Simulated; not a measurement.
Elastic-constant calculation, with input and output: TaRu

The run: elastic-constant calculation of TaRu (Pm-3m, 2 atoms in the cell). Method and program: DFT, PBEsol, PAW with the program's default frozen-core files, scalar-relativistic; elastic constants from stresses of strained cells, no spin polarisation.

The structure derives from an entry of the Crystallography Open Database. It belongs to a series of runs on one base structure; here: under 4 GPa.

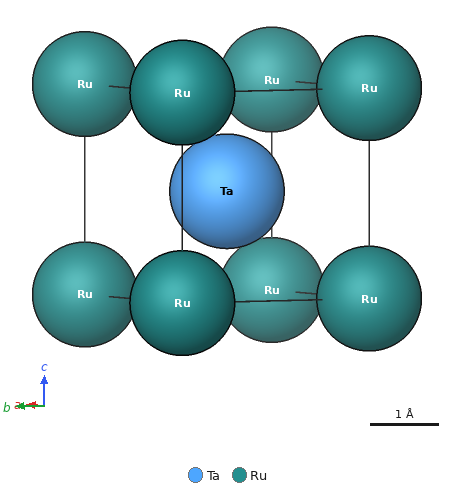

*The structure (spheres-only view of the cell of the calculation, seen at an oblique angle).*

## Summary

- outcome: converged
- space group (tolerance 0.01 Å): Pm-3m (221)
- electrons treated: 29
- free energy: −15623.5597 eV
- Fermi energy: 22.395 eV
- pressure: 4.00 GPa
- largest force (length of the vector): under 0.001 eV/Å
- hardware: 1 thread of Arm Neoverse V2, 24 GiB of memory available, shared host
- wall time: 61 s
- peak memory: 0.6 GiB

## Notes

Spin–orbit coupling is left out, which matters for Ta.

## Input
```yaml
crystal:
  lattice:
    - [3.12583924879, 0.0, 0.0]
    - [0.0, 3.12583924879, 0.0]
    - [0.0, 0.0, 3.12583924879]
  atoms:
    - { symbol: Ta, position: [0.5, 0.5, 0.5] }
    - { symbol: Ru, position: [0.0, 0.0, 0.0] }
kpoints:
  mp_grid: { grid: [16, 16, 16] }
scf:
  occupations: { method: fermi_dirac, width: 0.1 }
hamiltonian:
  xc: pbesol
  pseudopotentials: { kind: paw }
elastic:
  mode: relaxed_ion
  stencil: two_point
  amplitude: 0.005
```

Launch command:
```bash
dft run input.yaml --threads 1 --pin off --max-ram 3072MiB --backend cpu --events-out ev --progress --plain --runs-dir out
```

## Log
```
Engine: dft, aarch64-unknown-linux-gnu
Pseudopotentials: kind: paw
Pseudopotential: Ta, paw, valence charge 13, recommended cutoff 420 eV (normal), Ta.paw
Pseudopotential: Ru, paw, valence charge 16, recommended cutoff 420 eV (normal), Ru.paw
Functional definition: PBEsol
  exchange = pbesol_x
  correlation = pbesol_c
Crystal: 2 atoms, lattice volume = 30.542 Å³
Basis set: ecut = 420 eV, 619 PW (Γ), exchange–correlation on 48×48×48 points (8 copies of the dense FFT grid, shifted against one another)
Bands: 19, of which v1, the nominal top of the filled ones, is band 15 counted from 1 (14 counted from 0)
Symmetry: 48 space group operations
Space group: Pm-3m (ITA 221), of the structure as read, at distance tolerance 3.1e-5 Å
k-points: 165 of 4096
Non-local potential: Ta, projectors of the file, l = 0: 3, l = 1: 2, l = 2: 2, l = 3: 1
Non-local potential: Ru, projectors of the file, l = 0: 3, l = 1: 2, l = 2: 2, l = 3: 1
PAW form: soft (Blöchl's): semilocal exchange-correlation on the pseudo side does not see the compensation charge
PAW frozen core: Ta, regenerated for the run's functional, and the local potential with it (the file was generated under x = pbe(κ = 0.804, μ = 0.2195149727645171), c = pbe(β = 0.06672455060314922))
PAW frozen core: Ru, regenerated for the run's functional, and the local potential with it (the file was generated under x = pbe(κ = 0.804, μ = 0.2195149727645171), c = pbe(β = 0.06672455060314922))
PAW one-centre angular grid: Ta, 590 points (default); XC on 64 Gauss nodes
PAW one-centre angular grid: Ru, 590 points (default); XC on 64 Gauss nodes
Initial density: superposition of atomic densities (neutral atoms: chi_scale 0, normalization atom), corrected by the library's trained network
Initial wavefunctions: pseudopotential atomic-orbital guess
Functional: x = pbesol(κ = 0.804, μ = 0.12345679012345678), c = pbesol(β = 0.046)
SCF iter   1: F=—  HF=-15623.569426 eV  |F-HF|=—  |Δ(HF+E_count)|=         —  Δρ=1.41e-2  dr2=9.00e-2  ethr=1.77e-3  ⟨swp⟩=5.1  Hψ=13374  notcnv=0
preconditioner: auto → none  [metal: Δε(μ)=0.006 eV  Ē_g=5.788 eV  σ=0.100 eV  W_gap=0.01  n_scr=6 (ndim 8)  ℏωp=24.2 eV  f_vac=0.000  D(μ)=2.75/eV (n_scr^D=32)  sad-step TF]
SCF iter   2: F=—  HF=-15623.564024 eV  |F-HF|=—  |Δ(HF+E_count)|=   5.40e-3  Δρ=8.81e-3  dr2=4.01e-2  ethr=3.10e-4  ⟨swp⟩=1.0  Hψ=4455  notcnv=0
SCF iter   3: F=—  HF=-15623.559887 eV  |F-HF|=—  |Δ(HF+E_count)|=   4.14e-3  Δρ=1.75e-3  dr2=1.13e-3  ethr=1.38e-4  ⟨swp⟩=1.0  Hψ=3142  notcnv=0
SCF iter   4: F=—  HF=-15623.559709 eV  |F-HF|=—  |Δ(HF+E_count)|=   1.78e-4  Δρ=3.06e-4  dr2=1.18e-5  ethr=3.89e-6  ⟨swp⟩=2.2  Hψ=5090  notcnv=0
SCF iter   5: F=—  HF=-15623.559703 eV  |F-HF|=—  |Δ(HF+E_count)|=   6.28e-6  Δρ=2.89e-5  dr2=2.95e-7  ethr=4.08e-8  ⟨swp⟩=2.9  Hψ=6242  notcnv=0
SCF iter   6: F=—  HF=-15623.559704 eV  |F-HF|=—  |Δ(HF+E_count)|=   8.24e-7  Δρ=3.62e-6  dr2=4.85e-9  ethr=1.02e-9  ⟨swp⟩=1.7  Hψ=3529  notcnv=0
SCF iter   7: F=—  HF=-15623.559704 eV  |F-HF|=—  |Δ(HF+E_count)|=  4.51e-10  Δρ=3.23e-7  dr2=2.89e-11  ethr=1.67e-11  ⟨swp⟩=2.0  Hψ=4087  notcnv=0
SCF iter   8: F=—  HF=-15623.559704 eV  |F-HF|=—  |Δ(HF+E_count)|=    0.00e0  Δρ=5.94e-8  dr2=1.46e-12  ethr=9.97e-14 (applied; sched 1.00e-12)  ⟨swp⟩=1.9  Hψ=4845  notcnv=0
SCF iter   9: F=-15623.559704 eV  HF=-15623.559704 eV  |F-HF|=1.82e-12  |Δ(HF+E_count)|=  3.64e-12  Δρ=3.64e-9  dr2=7.82e-16  ethr=1.00e-12  ⟨swp⟩=4.5  Hψ=11381  notcnv=0
SCF 1 converged in 9 iterations: F = -15623.559704 eV  dr2 = 7.82e-16
  greatest PAW one-centre occupation: 1.000 electrons in one spin orbital (limit 2), on the Ta atom at site 0 (counted from 0), in its partial waves of l = 0
Crystal: 2 atoms, lattice volume = 30.389 Å³
Symmetry: 16 space group operations
k-points: 405 of 4096
Initial density: handed on by an earlier stage of this run
Initial wavefunctions: those handed on with the density
iter 1 solved again at ethr=6.41e-6 eV; its pass at ethr=3.10e-3 eV (dr2=1.86e-3 eV) is discarded
SCF iter   1: F=—  HF=-15623.555654 eV  |F-HF|=—  |Δ(HF+E_count)|=         —  Δρ=1.96e-3  dr2=1.69e-3  ethr=6.41e-6  ⟨swp⟩=2.1  Hψ=40178  notcnv=0
preconditioner: auto → none  [metal: Δε(μ)=0.005 eV  Ē_g=5.826 eV  σ=0.100 eV  W_gap=0.01  n_scr=6 (ndim 8)  ℏωp=24.3 eV  f_vac=0.000  D(μ)=2.73/eV (n_scr^D=30)]
SCF iter   2: F=—  HF=-15623.555490 eV  |F-HF|=—  |Δ(HF+E_count)|=   1.64e-4  Δρ=7.31e-4  dr2=2.37e-4  ethr=5.84e-6  ⟨swp⟩=1.0  Hψ=7698  notcnv=0
SCF iter   3: F=—  HF=-15623.555460 eV  |F-HF|=—  |Δ(HF+E_count)|=   3.02e-5  Δρ=2.28e-4  dr2=1.96e-5  ethr=8.19e-7  ⟨swp⟩=1.0  Hψ=7698  notcnv=0
SCF iter   4: F=—  HF=-15623.555456 eV  |F-HF|=—  |Δ(HF+E_count)|=   3.99e-6  Δρ=5.29e-5  dr2=3.92e-7  ethr=6.74e-8  ⟨swp⟩=2.4  Hψ=10161  notcnv=0
SCF iter   5: F=—  HF=-15623.555456 eV  |F-HF|=—  |Δ(HF+E_count)|=   1.98e-7  Δρ=9.70e-6  dr2=1.96e-8  ethr=1.35e-9  ⟨swp⟩=2.0  Hψ=13560  notcnv=0
SCF iter   6: F=—  HF=-15623.555456 eV  |F-HF|=—  |Δ(HF+E_count)|=   5.30e-9  Δρ=1.62e-6  dr2=4.94e-10  ethr=6.76e-11  ⟨swp⟩=2.7  Hψ=13591  notcnv=0
SCF iter   7: F=—  HF=-15623.555456 eV  |F-HF|=—  |Δ(HF+E_count)|=  1.20e-10  Δρ=4.34e-7  dr2=3.69e-11  ethr=1.70e-12  ⟨swp⟩=2.7  Hψ=12752  notcnv=0
SCF iter   8: F=—  HF=-15623.555456 eV  |F-HF|=—  |Δ(HF+E_count)|=    0.00e0  Δρ=9.58e-8  dr2=2.58e-12  ethr=1.27e-13 (applied; sched 1.00e-12)  ⟨swp⟩=2.5  Hψ=13356  notcnv=0
SCF iter   9: F=—  HF=-15623.555456 eV  |F-HF|=—  |Δ(HF+E_count)|=  3.64e-12  Δρ=2.28e-8  dr2=1.48e-13  ethr=8.91e-15 (applied; sched 1.00e-12)  ⟨swp⟩=2.5  Hψ=13424  notcnv=0
SCF iter  10: F=-15623.555456 eV  HF=-15623.555456 eV  |F-HF|=5.46e-12  |Δ(HF+E_count)|=  3.64e-12  Δρ=4.14e-9  dr2=5.33e-15  ethr=1.00e-12  ⟨swp⟩=4.0  Hψ=24133  notcnv=0
SCF 2 converged in 10 iterations: F = -15623.555456 eV  dr2 = 5.33e-15
Crystal: 2 atoms, lattice volume = 30.695 Å³
iter 1 solved again at ethr=1.81e-9 eV; its pass at ethr=3.10e-3 eV (dr2=5.26e-7 eV) is discarded
SCF iter   1: F=—  HF=-15623.563116 eV  |F-HF|=—  |Δ(HF+E_count)|=         —  Δρ=1.42e-4  dr2=5.09e-7  ethr=1.81e-9  ⟨swp⟩=2.1  Hψ=38990  notcnv=0
preconditioner: auto → none  [metal: Δε(μ)=0.000 eV  Ē_g=5.765 eV  σ=0.100 eV  W_gap=0.00  n_scr=6 (ndim 8)  ℏωp=24.2 eV  f_vac=0.000  D(μ)=2.77/eV (n_scr^D=32)]
SCF iter   2: F=—  HF=-15623.563113 eV  |F-HF|=—  |Δ(HF+E_count)|=   2.97e-6  Δρ=6.57e-5  dr2=3.96e-8  ethr=1.76e-9  ⟨swp⟩=2.2  Hψ=13000  notcnv=0
SCF iter   3: F=—  HF=-15623.563113 eV  |F-HF|=—  |Δ(HF+E_count)|=   6.47e-8  Δρ=2.49e-5  dr2=5.26e-9  ethr=1.37e-10  ⟨swp⟩=1.0  Hψ=7772  notcnv=0
SCF iter   4: F=—  HF=-15623.563113 eV  |F-HF|=—  |Δ(HF+E_count)|=   1.11e-8  Δρ=2.53e-6  dr2=1.14e-10  ethr=1.81e-11  ⟨swp⟩=1.1  Hψ=7907  notcnv=0
SCF iter   5: F=—  HF=-15623.563113 eV  |F-HF|=—  |Δ(HF+E_count)|=  8.91e-11  Δρ=1.10e-7  dr2=7.65e-13  ethr=3.95e-13 (applied; sched 1.00e-12)  ⟨swp⟩=2.1  Hψ=11339  notcnv=0
SCF iter   6: F=-15623.563113 eV  HF=-15623.563113 eV  |F-HF|=1.82e-12  |Δ(HF+E_count)|=    0.00e0  Δρ=1.18e-8  dr2=1.88e-14  ethr=1.00e-12  ⟨swp⟩=4.3  Hψ=27792  notcnv=0
SCF 3 converged in 6 iterations: F = -15623.563113 eV  dr2 = 1.88e-14
Symmetry: 8 space group operations
k-points: 657 of 4096
iter 1 solved again at ethr=1.71e-7 eV; its pass at ethr=3.10e-3 eV (dr2=4.96e-5 eV) is discarded
SCF iter   1: F=—  HF=-15623.559488 eV  |F-HF|=—  |Δ(HF+E_count)|=         —  Δρ=5.60e-4  dr2=3.46e-5  ethr=1.71e-7  ⟨swp⟩=3.1  Hψ=68113  notcnv=0
preconditioner: auto → none  [metal: Δε(μ)=0.003 eV  Ē_g=5.799 eV  σ=0.100 eV  W_gap=0.01  n_scr=6 (ndim 8)  ℏωp=24.2 eV  f_vac=0.000  D(μ)=2.76/eV (n_scr^D=32)]
SCF iter   2: F=—  HF=-15623.559478 eV  |F-HF|=—  |Δ(HF+E_count)|=   1.01e-5  Δρ=2.40e-4  dr2=5.73e-6  ethr=1.19e-7  ⟨swp⟩=1.0  Hψ=12492  notcnv=0
SCF iter   3: F=—  HF=-15623.559476 eV  |F-HF|=—  |Δ(HF+E_count)|=   1.99e-6  Δρ=2.17e-5  dr2=4.24e-8  ethr=1.98e-8  ⟨swp⟩=1.1  Hψ=13007  notcnv=0
SCF iter   4: F=—  HF=-15623.559476 eV  |F-HF|=—  |Δ(HF+E_count)|=   3.13e-7  Δρ=1.62e-6  dr2=4.77e-10  ethr=1.46e-10  ⟨swp⟩=2.2  Hψ=20602  notcnv=0
SCF iter   5: F=—  HF=-15623.559476 eV  |F-HF|=—  |Δ(HF+E_count)|=  9.09e-11  Δρ=4.77e-7  dr2=1.93e-11  ethr=1.64e-12  ⟨swp⟩=2.6  Hψ=23217  notcnv=0
SCF iter   6: F=—  HF=-15623.559476 eV  |F-HF|=—  |Δ(HF+E_count)|=  3.64e-12  Δρ=9.03e-8  dr2=7.31e-13  ethr=6.66e-14 (applied; sched 1.00e-12)  ⟨swp⟩=2.5  Hψ=20239  notcnv=0
SCF iter   7: F=-15623.559476 eV  HF=-15623.559476 eV  |F-HF|=0.00e0  |Δ(HF+E_count)|=  5.46e-12  Δρ=1.78e-8  dr2=5.25e-14  ethr=1.00e-12  ⟨swp⟩=4.2  Hψ=44870  notcnv=0
SCF 4 converged in 7 iterations: F = -15623.559476 eV  dr2 = 5.25e-14
iter 1 solved again at ethr=5.61e-10 eV; its pass at ethr=3.10e-3 eV (dr2=1.63e-7 eV) is discarded
SCF iter   1: F=—  HF=-15623.559478 eV  |F-HF|=—  |Δ(HF+E_count)|=         —  Δρ=9.30e-5  dr2=1.58e-7  ethr=5.61e-10  ⟨swp⟩=2.3  Hψ=63525  notcnv=0
SCF iter   2: F=—  HF=-15623.559476 eV  |F-HF|=—  |Δ(HF+E_count)|=   2.46e-6  Δρ=4.58e-5  dr2=2.03e-8  ethr=5.46e-10  ⟨swp⟩=1.0  Hψ=12484  notcnv=0
SCF iter   3: F=—  HF=-15623.559476 eV  |F-HF|=—  |Δ(HF+E_count)|=   6.82e-8  Δρ=8.75e-6  dr2=1.73e-9  ethr=7.01e-11  ⟨swp⟩=1.0  Hψ=12488  notcnv=0
SCF iter   4: F=—  HF=-15623.559476 eV  |F-HF|=—  |Δ(HF+E_count)|=   2.28e-9  Δρ=6.60e-7  dr2=2.10e-11  ethr=5.97e-12  ⟨swp⟩=2.2  Hψ=21499  notcnv=0
SCF iter   5: F=—  HF=-15623.559476 eV  |F-HF|=—  |Δ(HF+E_count)|=  7.28e-12  Δρ=1.17e-7  dr2=8.98e-13  ethr=7.25e-14 (applied; sched 1.00e-12)  ⟨swp⟩=2.1  Hψ=19369  notcnv=0
SCF iter   6: F=—  HF=-15623.559476 eV  |F-HF|=—  |Δ(HF+E_count)|=    0.00e0  Δρ=2.21e-8  dr2=1.03e-13  ethr=1.00e-12  ⟨swp⟩=4.6  Hψ=45644  notcnv=0
SCF iter   7: F=-15623.559476 eV  HF=-15623.559476 eV  |F-HF|=1.64e-11  |Δ(HF+E_count)|=  5.46e-12  Δρ=6.75e-9  dr2=1.28e-14  ethr=1.00e-12  ⟨swp⟩=4.0  Hψ=37786  notcnv=0
SCF 5 converged in 7 iterations: F = -15623.559476 eV  dr2 = 1.28e-14
SCF converged after 9 iterations
Free energy (F): -15623.559704 eV
Harris-Foulkes:  -15623.559704 eV  (|F-HF|=1.82e-12)
Internal energy: -15623.471307 eV  (E = F + TS)
E sigma→0 (E₀):  -15623.515505 eV
Entropy (-TS):   -0.088397 eV (-44.198 meV/atom)
Fermi energy:    22.394655 eV
--- Per-component energies (eV) ---
  E_band       = -151.698779
  E_kinetic    = 883.162201
  E_local      = -1872.408182  (includes V_loc(G=0)·N_el)
  E_nonlocal   = 362.623933
  E_hartree    = 628.566033
  E_xc         = -407.586799
  E_vxc        = -443.956615  (∫ρ·V_xc dr)
  E_paw        = -11672.426492  (= ΣΔE_a)
  E_vpaw       = -338.252088  (= ΣTr[D̂ρ^β])
  E_aug_tail   = -0.000093  (compensation charges beyond the density's cutoff)
  E_ewald      = -3545.868849
  E_core_change = 0.466942  (= ΣΔE_core)
  E_smearing   = -0.088397  (= −TS)
  E_closure    = 0.000000  (closes the sum)
  Σ components = -15623.559704   (vs F -15623.559704, Δ=0.00e0)
--- Forces (eV/Å), atoms counted from 1 ---
  atom   1  Ta     0.00000000    -0.00000000     0.00000000
  atom   2  Ru    -0.00000000     0.00000000     0.00000000
  max |Σ_I F_I| component: 4.69e-29 eV/Å
--- Stress (GPa, compression-positive) ---
        4.004298       0.000000       0.000000
        0.000000       4.004298       0.000000
        0.000000       0.000000       4.004298
  P = ⅓ Tr σ = 4.0043 GPa (40.043 kbar)
--- Band table (eV; the first three rows and the last of 165) ---
  k-point 0: bands = ["-50.7889", "-46.0772", "-20.7987", "-20.7987", "-20.7987", "-12.4369", "-12.4369", "-12.4369", "13.2760", "16.0923", "16.0923", "19.8772", "19.8772", "19.8772", "23.4425", "23.4425", "26.7294", "26.7294", "26.7294"]
  k-point 1: bands = ["-50.7885", "-46.0768", "-20.8030", "-20.7978", "-20.7978", "-12.4527", "-12.4371", "-12.4371", "13.3683", "16.1379", "16.1653", "19.8688", "19.8688", "19.9077", "23.3308", "23.4821", "26.3870", "26.3870", "26.6622"]
  k-point 2: bands = ["-50.7872", "-46.0757", "-20.8152", "-20.7953", "-20.7953", "-12.4973", "-12.4375", "-12.4375", "13.6394", "16.2739", "16.3751", "19.8476", "19.8476", "19.9973", "23.0118", "23.5927", "25.6377", "25.6377", "26.4698"]
  k-point 164: bands = ["-50.7591", "-46.0332", "-20.8916", "-20.8916", "-20.8916", "-12.7655", "-12.7655", "-12.7655", "18.4758", "18.4758", "18.4758", "19.2674", "19.2674", "19.2674", "22.1156", "22.1156", "26.9413", "26.9413", "29.7167"]
--- Elastic constants: 2 strain directions × 2 members + reference (group order 48) ---
  dense FFT box of the reference and of every strained cell: 24×24×24
  strains applied: 11, 23; error gains: componentwise 1.00 (the most a stress slope's error grows in a printed constant), spectral 1.73 (1 for all six strains in a standard setting)
  C = ∂σ_k/∂η_j (tension-positive GPa; Voigt order 11 22 33 23 13 12):
       177.818    342.464    342.464     -0.000     -0.000     -0.000
       342.464    177.818    342.464     -0.000     -0.000     -0.000
       342.464    342.464    177.818     -0.000     -0.000     -0.000
        -0.000     -0.000      0.000     94.739      0.000      0.000
         0.000      0.000     -0.000      0.000     94.739      0.000
         0.000     -0.000     -0.000      0.000      0.000     94.739
  reference stress σ⁰ (GPa):     -4.004     -4.004     -4.004     -0.000     -0.000     -0.000
  C* (energy form; C + prestress term) asymmetry max|C*_kj − C*_jk| = 5.684e-14 GPa — a small one proves nothing (zero by symmetry where the batch's group is 432, −43m or m−3m); a large one is finite-difference/SCF noise where every solve meets its electron count
  moduli (Voigt/Reuss/Hill, GPa): K = 287.58/287.58/287.58   G = 23.91/678.32/351.11   E = 748.66   ν = 0.066
  mechanically stable: NO (min eigenvalue of sym C = -164.65 GPa)
  strain η (Voigt 11):  stress-route row diagonal C_11 = 177.82 GPa, energy-path curvature d²(F+E_count+ΔE)/dδ²/Ω₀ = 177.10 GPa
         δ    σ_11 (GPa)             F (eV)   n_scf  n_hpsi   n_pw
    -5.000e-3      -4.9279      -15623.5554557      10  161767    624   relax 0 steps, max|allowed force component| 5.52e-30 eV/Å
     5.000e-3      -3.1497      -15623.5631132       6  112014    624   relax 0 steps, max|allowed force component| 1.12e-28 eV/Å
  strain η (Voigt 23):  stress-route row diagonal C_44 = 94.74 GPa, energy-path curvature d²(F+E_count+ΔE)/dδ²/Ω₀ = 96.73 GPa
         δ    σ_23 (GPa)             F (eV)   n_scf  n_hpsi   n_pw
    -5.000e-3      -0.4737      -15623.5594760       7  211018    624   relax 0 steps, max|allowed force component| 3.16e-30 eV/Å
     5.000e-3       0.4737      -15623.5594760       7  221271    624   relax 0 steps, max|allowed force component| 0.00e0 eV/Å
```

## File elastic.tsv
```
# convention: tension-positive GPa; Voigt order 11 22 33 23 13 12; engineering shear strains; stresses and constants hold the Pulay correction, whose part of sigma0, of c and of each member's stress the lines and columns named pulay_correction_..._gpa give (of
# sigma0_gpa = -4.0042983949e0 -4.0042983949e0 -4.0042983949e0 -0.0000000000e0 -0.0000000000e0 -0.0000000000e0
# pulay_correction_sigma0_gpa = -5.9078917944e-2 -5.9078917944e-2 -5.9078917944e-2 2.2618273272e-20 -0.0000000000e0 -2.2618273272e-20
# c_energy_asymmetry_gpa = 5.6843418861e-14
# group_order = 48
# error_gain_componentwise = 1.0000000000e0	error_gain_spectral = 1.7320508076e0
# k_voigt_gpa = 2.8758188017e2	k_reuss_gpa = 2.8758188017e2	k_hill_gpa = 2.8758188017e2
# g_voigt_gpa = 2.3914531034e1	g_reuss_gpa = 6.7831525022e2	g_hill_gpa = 3.5111489063e2
# youngs_gpa = 7.4865975152e2	poisson = 6.6117916819e-2
# min_eigenvalue_gpa = -1.6464572290e2	stable = false
# k	c_k1_gpa	c_k2_gpa	c_k3_gpa	c_k4_gpa	c_k5_gpa	c_k6_gpa	c_energy_k1_gpa	c_energy_k2_gpa	c_energy_k3_gpa	c_energy_k4_gpa	c_energy_k5_gpa	c_energy_k6_gpa	pulay_correction_c_k1_gpa	pulay_correction_c_k2_gpa	pulay_correction_c_k3_gpa	pulay_correction_c_k4_gpa	pu
```
